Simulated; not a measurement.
**Run report: Fe₂Si, single-point calculation**

The run: single-point calculation of Fe₂Si (P-3m1, 6 atoms in the cell). Method and program: DFT PBEsol, scalar-relativistic, plane waves, PAW, spin-polarised.

The structure derives from an entry of the Crystallography Open Database. Figures and captions count atoms from 1; the log counts them from 0 in places.

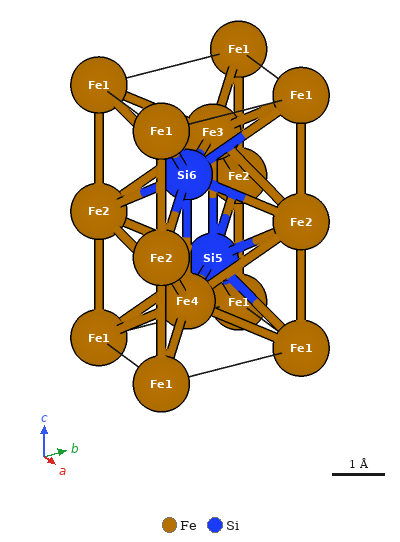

Figure 1. The structure as given in the input (ball-and-stick view of the cell of the calculation, seen slightly off an axis; atoms are numbered from 1 in the order of the input). An atom can appear more than once, as a periodic image. Near neighbours in the periodic cell (some may lie outside the picture): Fe has 8 Fe at 2.54 to 2.74 Å and 6 Si at 2.59 to 2.74 Å; Fe has 6 Fe at 2.59 to 2.74 Å and 5 Si at 2.36 to 2.54 Å; Si has 11 Fe at 2.36 to 2.74 Å.

Results in brief

| quantity | value |
| --- | --- |
| outcome | converged |
| space group (tolerance 0.01 Å) | P-3m1 (164) |
| electrons treated | 72 |
| free energy | −19040.1073 eV |
| Fermi energy | 15.965 eV |
| gap on the k-point mesh | none (metallic) |
| net moment of the cell | 6.87 μB |
| integrated absolute moment | 7.52 μB |
| pressure | −19.67 GPa |
| largest force (length of the vector) | 0.507 eV/Å |
| hardware | 1 thread of Arm Neoverse V2, 24 GiB of memory available, shared host |
| wall time | 16 s |
| peak memory | 0.42 GiB |

Remarks

The cell is under a tension of 19.7 GPa at this level, so it is not at its equilibrium volume.

Input file
```yaml
crystal:
  lattice:
    - [4.0519978626, 0.0, 0.0]
    - [-2.0259989313, 3.5091330851, 0.0]
    - [0.0, 0.0, 5.085]
  atoms:
    - { symbol: Fe, position: [0.0, 0.0, 0.0], spin: 4.0 }
    - { symbol: Fe, position: [0.0, 0.0, 0.5], spin: 4.0 }
    - { symbol: Fe, position: [0.3333333333, 0.6666666667, 0.78], spin: 4.0 }
    - { symbol: Fe, position: [0.6666666667, 0.3333333333, 0.22], spin: 4.0 }
    - { symbol: Si, position: [0.3333333333, 0.6666666667, 0.28] }
    - { symbol: Si, position: [0.6666666667, 0.3333333333, 0.72] }
basis:
  ecutwfc: 420
kpoints:
  mp_grid: { grid: [6, 6, 4] }
hamiltonian:
  xc: pbesol
scf:
  occupations: { method: gaussian, width: 0.1 }
  lower_state_search: "off"
output:
  forces: true
  stress: true
  eigenvalues: true
  populations: true
magnetization:
  spin_polarized: true
```

Launched with:
```bash
dft run input.yaml --threads 1 --pin off --max-ram 2560MiB --backend cpu --events-out ev --progress --plain --runs-dir out
```

Output
```
Engine: dft, aarch64-unknown-linux-gnu
Pseudopotentials: kind: paw
Pseudopotential: Fe, paw, valence charge 16, recommended cutoff 420 eV (normal), Fe.paw
Pseudopotential: Si, paw, valence charge 4, recommended cutoff 420 eV (normal), Si.paw
Functional definition: PBEsol
  exchange = pbesol_x
  correlation = pbesol_c
Crystal: 6 atoms, lattice volume = 72.304 Å³
Basis set: ecut = 420 eV, 1397 PW (Γ), exchange–correlation on 60×60×72 points (8 copies of the dense FFT grid, shifted against one another)
Bands: 53, of which v1, the nominal top of the filled ones, is band 36 counted from 1 (35 counted from 0)
Symmetry: 12 space group operations
Space group: P-3m1 (ITA 164), of the structure as read, at distance tolerance 4.2e-5 Å
Magnetic group: BNS 164.85 (UNI 1315), of the structure as read, at distance tolerance 4.2e-5 Å
k-points: 24 of 144
Non-local potential: Fe, projectors of the file, l = 0: 3, l = 1: 2, l = 2: 3, l = 3: 1
Non-local potential: Si, projectors of the file, l = 0: 2, l = 1: 2, l = 2: 2
PAW form: soft (Blöchl's): semilocal exchange-correlation on the pseudo side does not see the compensation charge
PAW frozen core: Fe, regenerated for the run's functional, and the local potential with it (the file was generated under x = pbe(κ = 0.804, μ = 0.2195149727645171), c = pbe(β = 0.06672455060314922))
PAW frozen core: Si, regenerated for the run's functional, and the local potential with it (the file was generated under x = pbe(κ = 0.804, μ = 0.2195149727645171), c = pbe(β = 0.06672455060314922))
PAW one-centre angular grid: Fe, 590 points (default); XC on 64 Gauss nodes
PAW one-centre angular grid: Si, 110 points (default); XC on 64 Gauss nodes
Initial density: superposition of atomic densities (chi_scale 0.1, normalization cell)
Starting moments: Σ|m| = 16 μB on 4 of 6 sites
Initial wavefunctions: pseudopotential atomic-orbital guess
Functional: x = pbesol(κ = 0.804, μ = 0.12345679012345678), c = pbesol(β = 0.046)
iter 1 solved again at ethr=2.57e-3 eV; its pass at ethr=3.10e-3 eV (dr2=1.85e0 eV) is discarded
SCF iter   1: F=—  HF=-19038.341656 eV  |F-HF|=—  |Δ(HF+E_count)|=         —  Δρ=1.14e-1 (↑1.14e-1 ↓1.05e-1)  dr2=1.86e0  dr2_m=7.52e0  M=9.698 μB ∫|m|=10.576 μB  β_m=0.30  ethr=2.57e-3  ⟨swp⟩=1.2  Hψ=12302  notcnv=0
Mixer restart at iter 1: flushing history
preconditioner: auto → Kerker (q_TF=auto, 2.726 Å⁻¹)  [metal: Δε(μ)=0.010 eV  Ē_g=8.742 eV  σ=0.100 eV  W_gap=0.05  n_scr=22 (ndim 8)  ℏωp=27.6 eV  f_vac=0.000  D(μ)=6.28/eV (n_scr^D=72)]
spin=Collinear: Kerker preconditioning applied to the charge; magnetization (m = ρ↑ − ρ↓) channel mixes plain (no charge-response kernel on spin).
spin-set hold released at iteration 1 (the charge has settled, or the pull on large starting moments outlasts its swing): the magnetisation degrees of freedom join the quasi-Newton model from the next iteration; the mixer history was flushed
SCF iter   2: F=—  HF=-19039.086178 eV  |F-HF|=—  |Δ(HF+E_count)|=   7.45e-1  Δρ=9.09e-2 (↑9.09e-2 ↓8.07e-2)  dr2=1.96e0  dr2_m=4.42e0  M=9.347 μB ∫|m|=10.226 μB  β_m=0.61  ethr=2.57e-3  ⟨swp⟩=2.0  Hψ=3337  notcnv=0
SCF iter   3: F=—  HF=-19040.900062 eV  |F-HF|=—  |Δ(HF+E_count)|=    1.81e0  Δρ=1.42e-1 (↑7.53e-2 ↓1.42e-1)  dr2=2.37e1  dr2_m=3.52e0  M=8.287 μB ∫|m|=9.224 μB  β_m=0.34  ethr=2.57e-3  ⟨swp⟩=3.2  Hψ=4790  notcnv=0  defer=215  recentre
SCF iter   4: F=—  HF=-19039.981883 eV  |F-HF|=—  |Δ(HF+E_count)|=   9.18e-1  Δρ=5.93e-2 (↑5.27e-2 ↓5.93e-2)  dr2=3.42e0  dr2_m=1.35e0  M=8.578 μB ∫|m|=9.419 μB  β_m=0.43  ethr=2.57e-3  ⟨swp⟩=3.0  Hψ=4057  notcnv=0  defer=300
SCF iter   5: F=—  HF=-19040.101558 eV  |F-HF|=—  |Δ(HF+E_count)|=   1.20e-1  Δρ=1.76e-2 (↑1.76e-2 ↓8.79e-3)  dr2=2.72e-1  dr2_m=4.73e-2  M=7.376 μB ∫|m|=8.180 μB  β_m=0.46  ethr=2.57e-3  ⟨swp⟩=2.0  Hψ=3388  notcnv=0  defer=301
SCF iter   6: F=—  HF=-19040.091630 eV  |F-HF|=—  |Δ(HF+E_count)|=   9.93e-3  Δρ=1.38e-2 (↑5.95e-3 ↓1.38e-2)  dr2=7.53e-2  dr2_m=5.59e-2  M=7.237 μB ∫|m|=8.027 μB  β_m=0.73  ethr=3.78e-4  ⟨swp⟩=2.3  Hψ=3398  notcnv=0  defer=310
SCF iter   7: F=—  HF=-19040.119305 eV  |F-HF|=—  |Δ(HF+E_count)|=   2.77e-2  Δρ=1.38e-2 (↑7.66e-3 ↓1.38e-2)  dr2=2.51e-1  dr2_m=2.82e-2  M=7.038 μB ∫|m|=7.760 μB  β_m=0.75  ethr=1.05e-4  ⟨swp⟩=2.0  Hψ=3426  notcnv=0  defer=310
SCF iter   8: F=—  HF=-19040.106218 eV  |F-HF|=—  |Δ(HF+E_count)|=   1.31e-2  Δρ=3.13e-3 (↑1.67e-3 ↓3.13e-3)  dr2=5.85e-3  dr2_m=2.88e-3  M=6.902 μB ∫|m|=7.573 μB  β_m=0.85  ethr=1.05e-4  ⟨swp⟩=2.2  Hψ=3696  notcnv=0  defer=314
SCF iter   9: F=—  HF=-19040.107038 eV  |F-HF|=—  |Δ(HF+E_count)|=   8.20e-4  Δρ=1.46e-3 (↑9.12e-4 ↓1.46e-3)  dr2=1.24e-3  dr2_m=7.07e-4  M=6.883 μB ∫|m|=7.540 μB  β_m=0.93  ethr=8.12e-6  ⟨swp⟩=1.2  Hψ=2550  notcnv=0  defer=312
SCF iter  10: F=—  HF=-19040.107244 eV  |F-HF|=—  |Δ(HF+E_count)|=   2.06e-4  Δρ=7.47e-4 (↑4.62e-4 ↓7.47e-4)  dr2=4.03e-4  dr2_m=1.51e-4  M=6.858 μB ∫|m|=7.511 μB  β_m=0.96  ethr=1.72e-6  ⟨swp⟩=2.1  Hψ=2983  notcnv=0  defer=312
SCF iter  11: F=—  HF=-19040.107289 eV  |F-HF|=—  |Δ(HF+E_count)|=   4.51e-5  Δρ=5.49e-4 (↑2.44e-4 ↓5.49e-4)  dr2=2.73e-4  dr2_m=6.36e-5  M=6.858 μB ∫|m|=7.510 μB  β_m=0.98  ethr=5.59e-7  ⟨swp⟩=1.9  Hψ=2567  notcnv=0  defer=312
SCF iter  12: F=—  HF=-19040.107297 eV  |F-HF|=—  |Δ(HF+E_count)|=   8.45e-6  Δρ=3.92e-4 (↑3.92e-4 ↓2.83e-4)  dr2=2.99e-4  dr2_m=6.53e-6  M=6.862 μB ∫|m|=7.514 μB  β_m=0.94  ethr=3.79e-7  ⟨swp⟩=2.0  Hψ=2848  notcnv=0  defer=312
SCF iter  13: F=—  HF=-19040.107308 eV  |F-HF|=—  |Δ(HF+E_count)|=   1.08e-5  Δρ=5.42e-4 (↑2.02e-4 ↓5.42e-4)  dr2=4.26e-4  dr2_m=2.29e-5  M=6.865 μB ∫|m|=7.517 μB  β_m=0.86  ethr=3.79e-7  ⟨swp⟩=1.4  Hψ=2302  notcnv=0  defer=312
SCF iter  14: F=—  HF=-19040.107287 eV  |F-HF|=—  |Δ(HF+E_count)|=   2.14e-5  Δρ=4.00e-4 (↑1.82e-4 ↓4.00e-4)  dr2=2.47e-4  dr2_m=1.06e-5  M=6.865 μB ∫|m|=7.517 μB  β_m=0.76  ethr=3.79e-7  ⟨swp⟩=1.2  Hψ=2275  notcnv=0  defer=312
SCF iter  15: F=—  HF=-19040.107275 eV  |F-HF|=—  |Δ(HF+E_count)|=   1.18e-5  Δρ=7.63e-5 (↑6.74e-5 ↓7.63e-5)  dr2=8.44e-6  dr2_m=1.22e-6  M=6.866 μB ∫|m|=7.519 μB  β_m=0.70  ethr=3.43e-7  ⟨swp⟩=1.0  Hψ=2232  notcnv=0  defer=312
SCF iter  16: F=—  HF=-19040.107273 eV  |F-HF|=—  |Δ(HF+E_count)|=   2.05e-6  Δρ=2.34e-5 (↑2.34e-5 ↓1.98e-5)  dr2=9.52e-7  dr2_m=6.70e-8  M=6.866 μB ∫|m|=7.520 μB  β_m=0.80  ethr=1.17e-8  ⟨swp⟩=2.0  Hψ=2707  notcnv=0  defer=312
SCF iter  17: F=—  HF=-19040.107273 eV  |F-HF|=—  |Δ(HF+E_count)|=   9.41e-8  Δρ=1.98e-5 (↑1.98e-5 ↓1.03e-5)  dr2=4.64e-7  dr2_m=2.78e-8  M=6.867 μB ∫|m|=7.520 μB  β_m=0.77  ethr=1.32e-9  ⟨swp⟩=1.1  Hψ=2247  notcnv=0  defer=312
SCF iter  18: F=-19040.107273 eV  HF=-19040.107273 eV  |F-HF|=5.85e-8  |Δ(HF+E_count)|=   3.86e-8  Δρ=7.48e-6 (↑2.44e-6 ↓7.48e-6)  dr2=5.89e-8  dr2_m=7.10e-9  M=6.867 μB ∫|m|=7.520 μB  ethr=1.39e-10  ⟨swp⟩=8.3  Hψ=10871  notcnv=0
SCF 1 converged in 18 iterations: F = -19040.107273 eV  dr2 = 5.89e-8
  greatest PAW one-centre occupation: 1.002 electrons in one spin orbital (limit 2), on the Fe atom at site 0 (counted from 0), in its partial waves of l = 1
```

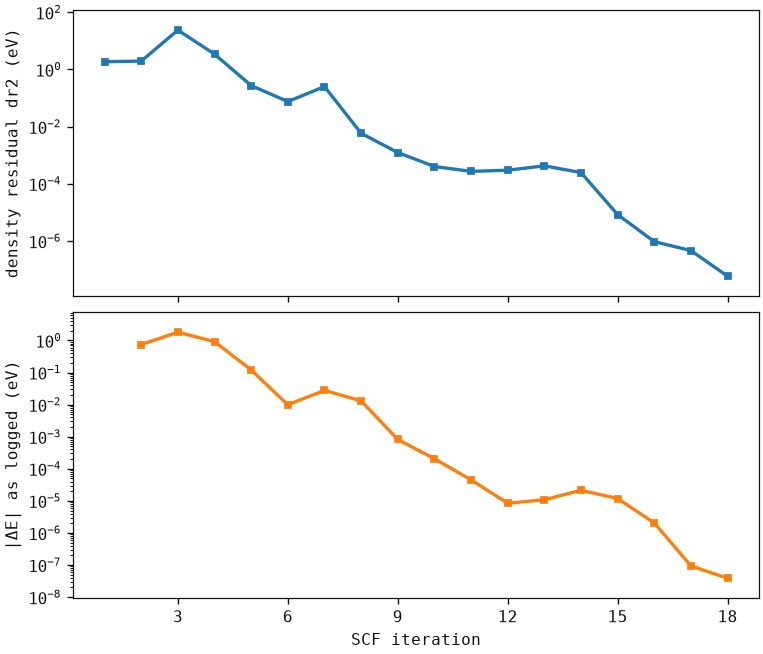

Figure 2. Convergence of the self-consistent field: density residual dr2 and size of the energy change against the SCF iteration. The residual falls unevenly and jumps up by a factor of two or more 2 times on the way down.

```
SCF converged after 18 iterations
Magnetization: 6.8670 μB (39.4335 up, 32.5665 down)
Absolute magnetization: 7.5204 μB (∫|ρ↑−ρ↓|, with the PAW one-centre terms)
Spin contamination: 0.1358 ħ² per cell (⟨S²⟩ above its minimum at these occupations)
Per-site moments (μB) at R_I (Å): [(2.558277638153006, 1.0487812500000002), (1.803142525520911, 1.0487812500000002), (1.3531431137741379, 0.9731837192628362), (1.353143113774138, 0.9731837192628362), (-0.06807163923414077, 0.9731837192628362), (-0.06807163923414093, 0.9731837192628362)]
Free energy (F): -19040.107273 eV
Harris-Foulkes:  -19040.107273 eV  (|F-HF|=5.85e-8)
Internal energy: -19040.077663 eV  (E = F + TS)
E sigma→0 (E₀):  -19040.092468 eV
Entropy (-TS):   -0.029610 eV (-4.935 meV/atom)
Fermi energy:    15.965274 eV
--- Per-component energies (eV) ---
  E_band       = -939.059932
  E_kinetic    = 1491.682366
  E_local      = -10095.550673  (includes V_loc(G=0)·N_el)
  E_nonlocal   = 927.704255
  E_hartree    = 4317.365491
  E_xc         = -579.997966
  E_vxc        = -702.327845  (∫ρ·V_xc dr)
  E_paw        = -6337.610851  (= ΣΔE_a)
  E_vpaw       = -1195.307590  (= ΣTr[D̂ρ^β])
  E_aug_tail   = 0.003301  (compensation charges beyond the density's cutoff)
  E_ewald      = -8764.453514
  E_core_change = 0.779928  (= ΣΔE_core)
  E_smearing   = -0.029610  (= −TS)
  E_closure    = 0.000000  (closes the sum)
  Σ components = -19040.107273   (vs F -19040.107273, Δ=0.00e0)
--- Forces (eV/Å), atoms counted from 1 ---
  atom   1  Fe    -0.00000000     0.00000000     0.00000000
  atom   2  Fe     0.00000000    -0.00000000     0.00000000
  atom   3  Fe     0.00000000     0.00000000     0.50701327
  atom   4  Fe    -0.00000000    -0.00000000    -0.50701327
  atom   5  Si     0.00000000    -0.00000000     0.17934214
  atom   6  Si     0.00000000     0.00000000    -0.17934214
  max |Σ_I F_I| component: 1.11e-16 eV/Å
--- Stress (GPa, compression-positive) ---
      -17.947086      -0.000000      -0.000000
        0.000000     -17.947086      -0.000000
       -0.000000      -0.000000     -23.111818
  P = ⅓ Tr σ = -19.6687 GPa (-196.687 kbar)
--- Band table (eV; the first three rows and the last of 48) ---
  k-point 0 ↑: bands = ["-72.5332", "-71.6752", "-71.2117", "-71.2108", "-38.7612", "-38.7612", "-38.6182", "-37.8917", "-37.8917", "-37.8141", "-37.4376", "-37.4376", "-37.4273", "-37.4273", "-37.4210", "-37.4072", "4.1817", "8.2372", "10.0459", "10.9060", "10.9060", "12.0409", "12.2297", "12.2297", "12.5126", "12.5126", "12.5279", "12.5279", "14.1964", "14.1964", "14.4732", "14.4732", "14.5600", "14.7141", "14.7141", "15.2197", "15.4737", "15.4737", "16.1362", "18.1925", "18.9129", "18.9129", "18.9254", "18.9254", "19.4136", "20.3099", "20.3099", "20.9339", "24.2154", "24.2154", "24.9640", "24.9640", "25.5399"]
  k-point 1 ↑: bands = ["-72.5331", "-71.6753", "-71.2117", "-71.2108", "-38.7611", "-38.7611", "-38.6121", "-37.8919", "-37.8919", "-37.8205", "-37.4364", "-37.4364", "-37.4284", "-37.4284", "-37.4196", "-37.4088", "4.5320", "7.1176", "10.8998", "11.0099", "11.0099", "11.8009", "11.8009", "12.2015", "12.5092", "12.5092", "12.8270", "12.8270", "14.2567", "14.2567", "14.3008", "14.4865", "14.4865", "14.8127", "14.8127", "14.8878", "15.3960", "15.3960", "17.1013", "17.9804", "18.9887", "18.9887", "19.0826", "19.2293", "19.2293", "19.9498", "19.9498", "21.7138", "22.2898", "22.2898", "23.8967", "25.6063", "26.3384"]
  k-point 2 ↑: bands = ["-72.5330", "-71.6754", "-71.2117", "-71.2107", "-38.7611", "-38.7611", "-38.6059", "-37.8920", "-37.8920", "-37.8271", "-37.4348", "-37.4348", "-37.4300", "-37.4300", "-37.4175", "-37.4111", "5.3226", "5.8541", "11.2803", "11.2803", "11.3583", "11.3583", "11.6369", "12.2641", "12.5553", "12.5553", "12.9007", "12.9007", "14.1209", "14.3513", "14.3513", "14.3960", "14.5402", "14.5402", "14.8742", "14.8742", "15.3040", "15.3040", "17.4647", "18.5821", "19.2379", "19.2379", "19.4009", "19.4009", "19.8728", "19.8728", "19.8939", "20.8965", "21.0090", "21.0090", "22.8132", "24.3798", "27.8913"]
  k-point 23 ↓: bands = ["-69.6578", "-69.6578", "-69.6121", "-69.5971", "-35.9776", "-35.9776", "-35.9476", "-35.9409", "-35.8959", "-35.8959", "-35.8572", "-35.8572", "-35.8272", "-35.7935", "-35.7916", "-35.7916", "7.5607", "7.5607", "10.1133", "10.1133", "10.6201", "11.1782", "13.3056", "13.3056", "14.2752", "14.3358", "14.5394", "14.5394", "14.9528", "14.9528", "15.0433", "15.6087", "15.9994", "15.9994", "16.5339", "16.5339", "16.5861", "16.6543", "16.6543", "16.9149", "17.6039", "17.6039", "21.9069", "21.9069", "22.4365", "22.4365", "23.8169", "24.3830", "24.5027", "24.5027", "24.5029", "25.4850", "25.4850"]
--- Löwdin populations: 6 sites ---
  site symbol       q [e]    m [muB]
     0     Fe     15.4475     2.5976
     1     Fe     15.5822     1.8431
     2     Fe     15.7207     1.4106
     3     Fe     15.7207     1.4106
     4     Si      4.3583    -0.1535
     5     Si      4.3583    -0.1535
  spilling = 0.011284 (of n_electrons = 72.000000)
```

File populations.tsv
```
# site	symbol	l	j	q_up	q_dn
# orbitals = lowdin
# n_electrons = 72.000000
# spilling = 0.011284
0	Fe	0_3S	-	0.991569	0.992158
0	Fe	0_4S	-	0.332504	0.332611
0	Fe	1_3P	-	2.998257	2.997956
0	Fe	2_3D	-	4.700198	2.102215
1	Fe	0_3S	-	0.990466	0.990969
1	Fe	0_4S	-	0.295384	0.299624
1	Fe	1_3P	-	2.997843	2.997859
1	Fe	2_3D	-	4.428922	2.581101
2	Fe	0_3S	-	0.987480	0.988019
2	Fe	0_4S	-	0.300402	0.287694
2	Fe	1_3P	-	2.996013	2.996075
2	Fe	2_3D	-	4.281731	2.883254
3	Fe	0_3S	-	0.987480	0.988019
3	Fe	0_4S	-	0.300402	0.287694
3	Fe	1_3P	-	2.996013	2.996075
3	Fe	2_3D	-	4.281731	2.883254
4	Si	0_3S	-	0.669638	0.677054
4	Si	1_3P	-	1.432757	1.578839
5	Si	0_3S	-	0.669638	0.677054
5	Si	1_3P	-	1.432757	1.578839
```

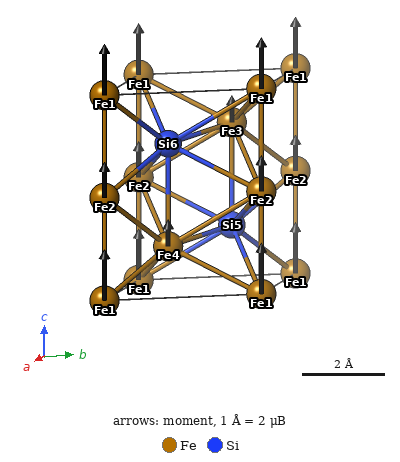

Figure 3. Magnetic moments of the sites as black arrows (ball-and-stick view of the cell of the calculation, seen slightly off an axis; atoms are numbered from 1 in the order of the input); small moments hardly show. The run is collinear, so the axis drawn is arbitrary. Site moments: Fe1 (2.56 μB); Fe2 (1.80 μB); Fe3, Fe4 (1.35 μB); Si5, Si6 (−0.07 μB). They are counted near the atoms and needn't add up to the moment of the cell.

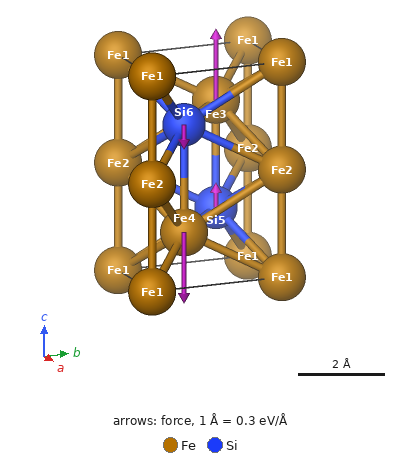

Figure 4. Forces on the atoms as pink arrows (ball-and-stick view of the cell of the calculation, seen slightly off an axis; atoms are numbered from 1 in the order of the input). The largest act on Fe3, Fe4 (0.51 eV/Å); Si5, Si6 (0.18 eV/Å). The geometry is not a stationary point of this energy.
